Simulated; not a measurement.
## GaN (P6_3mc): V_N, q = +2

One charge state (+2) of a vacancy in GaN (P6_3mc), run in a cell of 72 host atoms with 1 N taken out.

Method: plane-wave PAW DFT, r2SCAN and HSE06; relaxation and single points of a defect supercell at fixed charge in a uniform background.

## Step 1: The structure

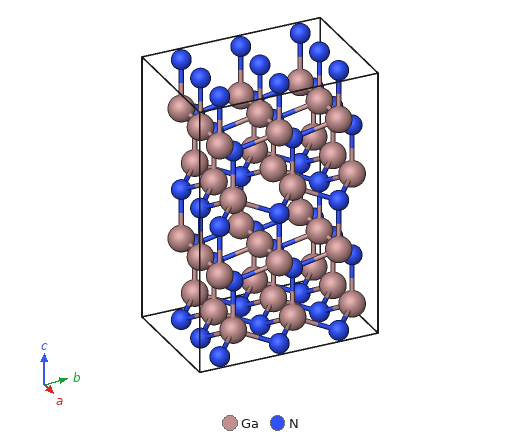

Start, viewed slightly off an axis; gallium pink, nitrogen blue. Some periodic images of atoms are drawn too.

The cell holds 71 atoms: 36 Ga and 35 N. Its edges and angles: a = 9.549 Å, b = 9.549 Å, c = 10.367 Å, α = 90.0°, β = 90.0°, γ = 120.0°. It derives from GaN (space group P6_3mc). Nearest the centre at fractional (0.556, 0.444, 0.438): Ga26 at 1.95 Å, Ga57 at 1.95 Å, Ga34 at 1.95 Å, Ga33 at 1.95 Å, N28 at 3.18 Å, N59 at 3.18 Å, N35 at 3.18 Å, N32 at 3.18 Å. The cell carries charge +2.

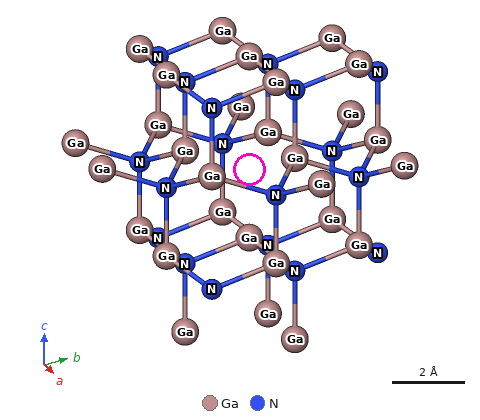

The atoms within 5 Å of the centre. A ring marks the centre wherever it is empty.

Coordinates:

```xyz
71
Lattice="9.5493 0.0000 0.0000 -4.7746 8.2699 0.0000 0.0000 0.0000 10.3672" Properties=species:S:1:pos:R:3 pbc="T T T"
Ga    1.5915    0.9189    2.5871
Ga    0.0000    1.8377    5.1789
N     1.5915    0.9189    4.5403
N     0.0000    1.8377    1.9485
Ga    1.5915    0.9189    7.7707
Ga    0.0000    1.8377   10.3625
N     1.5915    0.9189    9.7239
N     0.0000    1.8377    7.1321
Ga    0.0000    3.6755    2.5871
Ga   -1.5916    4.5944    5.1789
N     0.0000    3.6755    4.5403
N    -1.5916    4.5944    1.9485
Ga    0.0000    3.6755    7.7707
Ga   -1.5916    4.5944   10.3625
N     0.0000    3.6755    9.7239
N    -1.5916    4.5944    7.1321
Ga   -1.5916    6.4322    2.5871
Ga   -3.1831    7.3510    5.1789
N    -1.5916    6.4322    4.5403
N    -3.1831    7.3510    1.9485
Ga   -1.5916    6.4322    7.7707
Ga   -3.1831    7.3510   10.3625
N    -1.5916    6.4322    9.7239
N    -3.1831    7.3510    7.1321
Ga    4.7747    0.9189    2.5871
Ga    3.1831    1.8377    5.1789
N     4.7747    0.9189    4.5403
N     3.1831    1.8377    1.9485
Ga    4.7747    0.9189    7.7707
Ga    3.1831    1.8377   10.3625
N     4.7747    0.9189    9.7239
N     3.1831    1.8377    7.1321
Ga    3.1832    3.6755    2.5871
Ga    1.5915    4.5944    5.1789
N     1.5915    4.5944    1.9485
Ga    3.1832    3.6755    7.7707
Ga    1.5915    4.5944   10.3625
N     3.1832    3.6755    9.7239
N     1.5915    4.5944    7.1321
Ga    1.5916    6.4322    2.5871
Ga    0.0000    7.3510    5.1789
N     1.5916    6.4322    4.5403
N     0.0000    7.3510    1.9485
Ga    1.5916    6.4322    7.7707
Ga    0.0000    7.3510   10.3625
N     1.5916    6.4322    9.7239
N     0.0000    7.3510    7.1321
Ga    7.9577    0.9189    2.5871
Ga    6.3662    1.8377    5.1789
N     7.9577    0.9189    4.5403
N     6.3662    1.8377    1.9485
Ga    7.9577    0.9189    7.7707
Ga    6.3662    1.8377   10.3625
N     7.9577    0.9189    9.7239
N     6.3662    1.8377    7.1321
Ga    6.3662    3.6755    2.5871
Ga    4.7746    4.5944    5.1789
N     6.3662    3.6755    4.5403
N     4.7746    4.5944    1.9485
Ga    6.3662    3.6755    7.7707
Ga    4.7746    4.5944   10.3625
N     6.3662    3.6755    9.7239
N     4.7746    4.5944    7.1321
Ga    4.7746    6.4322    2.5871
Ga    3.1831    7.3510    5.1789
N     4.7746    6.4322    4.5403
N     3.1831    7.3510    1.9485
Ga    4.7746    6.4322    7.7707
Ga    3.1831    7.3510   10.3625
N     4.7746    6.4322    9.7239
N     3.1831    7.3510    7.1321
```

The host's dielectric constants go in as inputs: (5.84, 5.84, 6.02) for the electrons alone, (10.10, 10.10, 11.18) with the ions, computed on the host (DFPT, PBEsol).

The cell's shortest repeat is 9.5 Å.

Spin is on, and the cell's moment is fixed at 1 μB.

## Step 2: Relaxation, r2SCAN

Random displacements of about 0.05 Å break the site symmetry at the start, so that the relaxation can reach a distorted minimum if there is one. Forces are taken at one point at (¼, ¼, ¼). The cell holds 2 electrons fewer than the neutral one, with a uniform background that keeps it neutral on the whole. The electron count is odd, so at least one spin is unpaired; this run locks the moment at 1 μB.

Contents of qp2_M1.relax/input.yaml:

```yaml
crystal:
  lattice:
    - [3.18308641, 0.0, 0.0]
    - [-1.5915432, 2.75663369, 0.0]
    - [0.0, 0.0, 5.18358056]
  atoms:
    - { symbol: Ga, position: [0.666667, 0.333333, 0.499108] }
    - { symbol: Ga, position: [0.333333, 0.666667, 0.999108] }
    - { symbol: "N", position: [0.666667, 0.333333, 0.875892] }
    - { symbol: "N", position: [0.333333, 0.666667, 0.375892] }
  supercell: [3, 3, 2]
  defects: [{ vacancy: 34 }]
total_charge: 2
basis:
  ecutwfc: 500
  xc_grid: 2
hamiltonian:
  xc: r2scan
kpoints:
  mp_grid: { grid: [1, 1, 1], shift: [0.25, 0.25, 0.25] }
magnetization:
  spin_polarized: true
  initial_magnetization: 1
  spin_locking: { lock_magnetization: hard }
scf:
  occupations: { method: fixed }
  max_iter: 60
output:
  forces: true
  charged_corrections:
    epsilon: [5.84, 5.84, 6.02]
    static_epsilon: [10.1, 10.1, 11.18]
    defect_position: [0.555556, 0.444444, 0.437946]
relax:
  f_tol: 0.02
  max_steps: 60
  random_displacement: { amplitude: 0.05, seed: 2140 }
checkpoint:
  write: "../qp2_M1.relax.run"
  compress: false
  write_wavefunctions: true
  write_every: 100000
```

Started as:

```bash
$ dft run input.yaml --threads 32 --pin off --max-ram 84787MiB --backend cuda --events-out ev --progress --plain --runs-dir out --max-vram 78GiB
```

Numbers of over 12 decimals in the logs are rounded to 6 here.

Log:

```text
[... repeated set-up lines and file paths are left out, and long positions are rounded to six places ...]
Warning: This run holds its total moment fixed (magnetization.spin_locking.lock_magnetization: hard) and mixes its density by anderson or broyden (scf.mixing.algorithm, typed or taken by auto). [...]
Engine: dft, aarch64-unknown-linux-gnu
Pseudopotentials: kind: paw
Pseudopotential: Ga, paw, valence charge 13, recommended cutoff 500 eV (meta_gga), Ga.paw
Pseudopotential: N, paw, valence charge 5, recommended cutoff 500 eV (meta_gga), N.paw
Functional definition: r2SCAN
  parameter k0 = 0.174
  parameter k1 = 0.065
  parameter a1 = 4.9479
  exchange = r2scan_x(k0 = k0, k1 = k1, a1 = a1)
  correlation = r2scan_c
[...]
Crystal: 71 atoms, lattice volume = 818.710 Å³
Basis set: ecut = 500 eV, 20899 PW (Γ), exchange–correlation on 144×144×160 points (8 copies of the dense FFT grid, shifted against one another)
Bands: 392, of which v1, the nominal top of the filled ones, is band 321 counted from 1 (320 counted from 0)
Symmetry: 1 space group operations
k-points: 1
Non-local potential: Ga, projectors of the file, l = 0: 2, l = 1: 2, l = 2: 3, l = 3: 1
Non-local potential: N, projectors of the file, l = 0: 2, l = 1: 2, l = 2: 1
PAW form: soft (Blöchl's): semilocal exchange-correlation on the pseudo side does not see the compensation charge
PAW frozen core: Ga, regenerated for the run's functional (the file was generated under x = pbe(κ = 0.804, μ = 0.219515), c = pbe(β = 0.066725))
PAW frozen core: N, regenerated for the run's functional (the file was generated under x = pbe(κ = 0.804, μ = 0.219515), c = pbe(β = 0.066725))
PAW one-centre angular grid: Ga, 590 points (default); XC on 160 Gauss nodes
PAW one-centre angular grid: N, 302 points (default); XC on 160 Gauss nodes
Initial density: superposition of atomic densities (chi_scale 0.1, normalization cell, long waves kept (reshape's long-wave potential 0.23 eV rms))
Starting moments: Σ|m| = 1 μB on 71 of 71 sites
Initial wavefunctions: pseudopotential atomic-orbital guess
[...]
Functional: x = r2scan, c = r2scan; τ floored in thin density (d = 2e-4 eV/Å³)
SCF iter   1: F=—  HF=-150000.937224 eV  |Δ(HF+E_count)|=         —  Δρ=5.76e-2 (↑5.59e-2 ↓5.76e-2)  dr2=8.96e1  dr2_τ=2.59e0  dr2_m=5.19e-2  M=1.000 μB ∫|m|=1.055 μB  Hψ=2229
preconditioner: auto → Resta (q_TF=auto, 2.619 Å⁻¹)  ε∞=4.3  [insulator: Δε(μ)=0.910 eV  Ē_g=18.010 eV  n_scr=236 (ndim 8)  ℏωp=32.9 eV  f_vac=0.000  ε∞_Penn≈4.3]
spin=Collinear: Resta preconditioning applied to the charge; magnetization (m = ρ↑ − ρ↓) channel mixes plain (no charge-response kernel on spin).
SCF iter   2: F=—  HF=-149984.841456 eV  |Δ(HF+E_count)|=    1.61e1  Δρ=3.49e-2 (↑3.49e-2 ↓3.45e-2)  dr2=3.06e1  dr2_τ=1.48e-1  dr2_m=1.42e-3  M=1.000 μB ∫|m|=1.149 μB  Hψ=1506  κ⁻¹=1.0e0(r=1)
[...]
SCF iter  15: F=-149981.593859 eV  HF=-149981.593858 eV  |Δ(HF+E_count)|=   1.05e-6  Δρ=6.43e-6 (↑5.76e-6 ↓6.43e-6)  dr2=7.88e-7  dr2_τ=4.95e-9  dr2_m=1.75e-8  M=1.000 μB ∫|m|=1.171 μB  Hψ=1995
SCF 1 converged in 15 iterations: F = -149981.593859 eV  dr2 = 7.88e-7
  greatest PAW one-centre occupation: 0.995 electrons in one spin orbital (limit 2), on the Ga atom at site 56 (counted from 0), in its partial waves of l = 2
relax step   1: F+E_penalty+E_count = -149981.59385885 eV  Δ(F+E_penalty+E_count) = +0.000e0 eV  max|allowed force component| = 2.085e0 eV/Å  Δτ_max = 0.0000 Å  (15 SCF iters, dr2 threshold 1.00e-5 eV, accepted)
[... the SCF cycles and remarks between the steps are left out from here to the last step ...]
relax step   2: F+E_penalty+E_count = -149983.34628910 eV  Δ(F+E_penalty+E_count) = -1.752e0 eV  max|allowed force component| = 1.051e0 eV/Å  Δτ_max = 0.1347 Å  (8 SCF iters, dr2 threshold 1.00e-4 eV, accepted)
relax step   3: F+E_penalty+E_count = -149983.82200017 eV  Δ(F+E_penalty+E_count) = -4.757e-1 eV  max|allowed force component| = 7.790e-1 eV/Å  Δτ_max = 0.1950 Å  (8 SCF iters, dr2 threshold 6.90e-5 eV, accepted)
relax step   4: F+E_penalty+E_count = -149983.99728996 eV  Δ(F+E_penalty+E_count) = -1.753e-1 eV  max|allowed force component| = 1.187e-1 eV/Å  Δτ_max = 0.0926 Å  (7 SCF iters, dr2 threshold 1.00e-4 eV, accepted)
relax step   5: F+E_penalty+E_count = -149983.99981347 eV  Δ(F+E_penalty+E_count) = -2.524e-3 eV  max|allowed force component| = 1.928e-2 eV/Å  Δτ_max = 0.0197 Å  (8 SCF iters, dr2 threshold 8.80e-7 eV, accepted)
[...]
SCF 6 converged in 3 iterations: F = -149983.999814 eV  dr2 = 1.89e-8
relax step   6: F+E_penalty+E_count = -149983.99981357 eV  Δ(F+E_penalty+E_count) = -1.022e-7 eV  max|allowed force component| = 1.932e-2 eV/Å  Δτ_max = 0.0000 Å  (3 SCF iters, accepted)
[...]
iter 1 solved again at ethr=2.99e-12 eV; its pass at ethr=3.10e-3 eV (dr2=1.91e-8 eV) is discarded
SCF iter   1: F=—  HF=-149983.999814 eV  |Δ(HF+E_count)|=         —  Δρ=9.87e-7 (↑9.87e-7 ↓9.43e-7)  dr2=1.89e-8  dr2_τ=1.14e-10  dr2_m=1.42e-10  M=1.000 μB ∫|m|=1.100 μB  Hψ=2817
[...]
SCF iter   2: F=-149983.999814 eV  HF=-149983.999814 eV  |Δ(HF+E_count)|=   2.47e-9  Δρ=7.30e-7 (↑7.24e-7 ↓7.30e-7)  dr2=1.14e-8  dr2_τ=3.80e-11  dr2_m=7.77e-12  M=1.000 μB ∫|m|=1.100 μB  Hψ=1433
SCF 7 converged in 2 iterations: F = -149983.999814 eV  dr2 = 1.14e-8
[...]
NSCF: frozen V_eff on 1 k-points
the band table was solved once a step of the walk had ended and its energy, with any forces and stress, was formed, with the checks that follow a solve (2891 applications of the Hamiltonian). They found nothing against the state; [...]
SCF converged after 2 iterations
Stability not checked: this state was not tested for a lower state beside it, because the mixer in use, unlike msr1, does not test its closes by its own steps (another_mixer; see scf.mixing.algorithm and scf.lower_state_search)
Magnetization: 1.0000 μB (321.0000 up, 320.0000 down)
Absolute magnetization: 1.1070 μB (∫|ρ↑−ρ↓|, with the PAW one-centre terms)
Spin contamination: 0.0029 ħ² per cell (⟨S²⟩ above its minimum at these occupations)
Per-site moments (μB) at R_I (Å): [(-5.481452824271443e-5, 0.796761), (6.699586875639875e-5, 0.799862), (0.044163, 0.782958), [... 6 left out ...]
Free energy (F): -149983.999814 eV
Harris-Foulkes:  -149983.999814 eV  (|F-HF|=3.26e-9)
Internal energy: -149983.999814 eV  (E = F + TS)
E sigma→0 (E₀):  -149983.999814 eV
Fermi energy:    9.580016 (↑ 9.580016, ↓ 9.044404) eV
--- Per-component energies (eV) ---
  E_band       = -629.629714
  E_kinetic    = 8733.176525
  E_local      = -71007.053105  (includes V_loc(G=0)·N_el)
  E_nonlocal   = 17097.485547
  E_hartree    = 32790.296241
  E_xc         = -4303.531323
  E_vxc        = -5056.873266  (∫ρ·V_xc dr)
  E_paw        = -76806.761970  (= ΣΔE_a)
  E_vpaw       = -16252.932979  (= ΣTr[D̂ρ^β])
  E_aug_tail   = -0.000821  (compensation charges beyond the density's cutoff)
  E_vtau       = 275.976750  (kinetic-family band-sum trace: ∫τ·v_τ [+ j·A + Jᵃ·Aᵃ] dr)
  E_ewald      = -56463.065633
  E_core_change = -24.545275  (= ΣΔE_core)
  E_smearing   = -0.000000  (= −TS)
  E_closure    = -0.000000  (closes the sum)
  E_deformation_potential = 35.886472  (in the stress; not in F)
  Σ components = -149983.999814   (vs F -149983.999814, Δ=0.00e0)
--- Forces (eV/Å), atoms counted from 1 ---
  atom   1  Ga    -0.00115492    -0.00285291    -0.00236402
  atom   2  Ga     0.00363842     0.00280659    -0.00656578
  [... 4 atoms left out ...]
  [... 65 more lines of this table ...]
  max |Σ_I F_I| component: 6.86e-3 eV/Å
--- Charged-cell corrections in eV (Makov–Payne, q = +2.000 e, ε = [10.100, 10.100, 11.180]) ---
  F (periodic)     = -149983.999814  (uncorrected; the corrections below are reported, never added to it)
  E_corr1          = +0.839777  (monopole, q²α_M/2ε̄L, of the cell on which ε is isotropic)
  F Makov-Payne    = -149983.160036  (F + E_corr1; no measured alignment; for a localised charge, not one spread in a band: unchecked)
  no potential alignment in this run, which stands beside a crystal: run the host's input off dft write-host-input, and read the two finished runs by dft place-levels (neither reads a slab, a wire or a sheet, whose cell leaves a vacuum)
--- Band table (eV) ---
  k-point 0 ↑: bands = ["-7.2671", "-7.0988", "-7.0589", "-6.9912", "-6.8478", "-6.7839", "-6.7625", "-6.7387", "-6.6940", "-6.6376", [... rest cut ...]
  k-point 0 ↓: bands = ["-7.2442", "-7.0708", "-7.0368", "-6.9687", "-6.8271", "-6.7684", "-6.7344", "-6.7103", "-6.6533", "-6.6096", [... rest cut ...]
--- Relaxed structure (6 steps of the walk, 6 accepted, 0 SCFs on fresh bases) ---
  F+E_penalty+E_count = -149983.99981357 eV   max|allowed force component| = 1.932e-2 eV/Å
  atoms:
    - { symbol: Ga, position: [0.220156, 0.109911, 0.248661] }
    - { symbol: Ga, position: [0.108584, 0.220572, 0.501489] }
    [... 4 atoms left out ...]
  [... 65 more lines of this table ...]
```

Wall time 8.7 s (1 × NVIDIA GB200 with 32 threads of Arm Neoverse V2, shared host); peak memory 2.4 GiB.

Step by step:

| step | energy less that of the first step (eV) | largest force component (eV/Å) |
| --- | --- | --- |
| 1 | 0.0000 | 2.0850 |
| 2 | -1.7524 | 1.0509 |
| 3 | -2.2281 | 0.7790 |
| 4 | -2.4034 | 0.1187 |
| 5 | -2.4060 | 0.0193 |
| 6 | -2.4060 | 0.0193 |

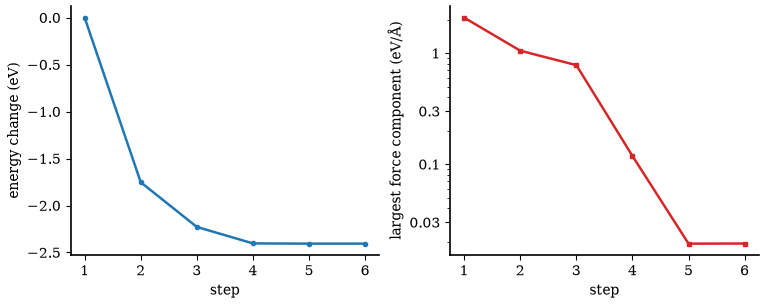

Energy and largest force along the relaxation.

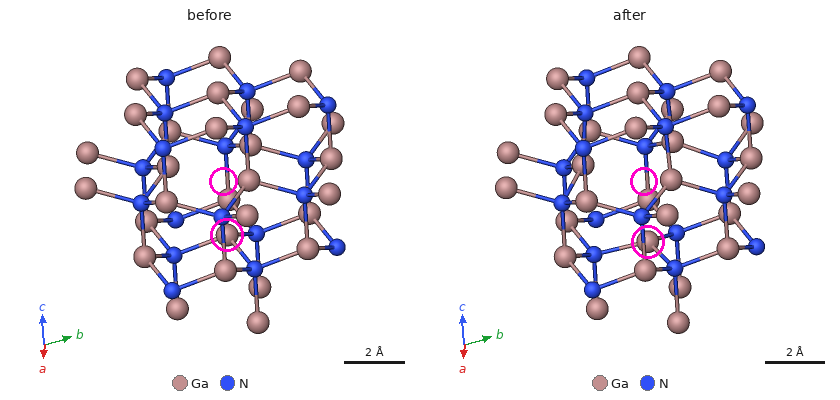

Before and after: the atoms that start within 5 Å of the centre. Ga33, which moves most, is ringed if it is among them. A ring with no atom in it marks the empty centre.

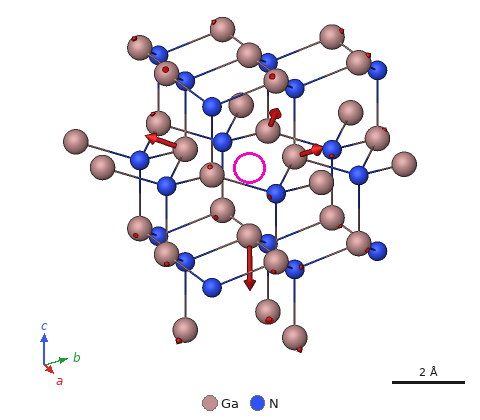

Displacements in the relaxation from the typed sites near the centre, exaggerated, the mean shift taken out; the longest in the cell stands for 0.26 Å. A ring marks the centre wherever it is empty.

The atoms that moved most (Å, from the sites as typed, ahead of the random displacement, the mean shift of all atoms taken out):

| atom | dx | dy | dz | length |
| --- | --- | --- | --- | --- |
| Ga33 | -0.001 | 0.003 | -0.259 | 0.259 |
| Ga26 | 0.000 | -0.179 | 0.071 | 0.193 |
| Ga57 | 0.151 | 0.090 | 0.071 | 0.189 |
| Ga34 | -0.135 | 0.075 | 0.063 | 0.167 |
| Ga37 | -0.024 | 0.010 | -0.034 | 0.043 |
| Ga30 | -0.005 | -0.018 | -0.032 | 0.037 |
| Ga61 | 0.010 | 0.011 | -0.032 | 0.036 |
| Ga29 | 0.024 | -0.008 | 0.016 | 0.030 |

The largest force component ends at 0.0193 eV/Å, within the tolerance of 0.02 eV/Å. The energy fell by 2.41 eV, counted from the randomly displaced start.

Neighbours of the ideal centre at the end:

| atom | distance (Å) |
| --- | --- |
| Ga34 | 2.113 |
| Ga57 | 2.131 |
| Ga26 | 2.145 |
| Ga33 | 2.208 |
| N42 | 3.170 |
| N58 | 3.170 |
| N66 | 3.173 |
| N59 | 3.173 |
| N28 | 3.177 |
| N35 | 3.179 |
| N27 | 3.181 |
| N11 | 3.181 |
| N39 | 3.184 |
| N3 | 3.185 |
| N63 | 3.185 |
| N32 | 3.191 |

[end of part 1 of 2]

[Logs are printed without paths, hosts, clocks, repeated set-up lines and the standing remarks that a program may print on its own settings, such as how far it seeks lower states.]

[Hosts, paths, dates, database ids (printed as entryN), source tags and the programs' standing remarks are cut or masked in the printed files.]

[A defect's name tells the site on which it was built; relaxed atoms can leave that site.]

[For some hosts the program warned that the k-mesh of the response run may be too coarse for force constants and the static dielectric constant; such warnings are not shown here.]
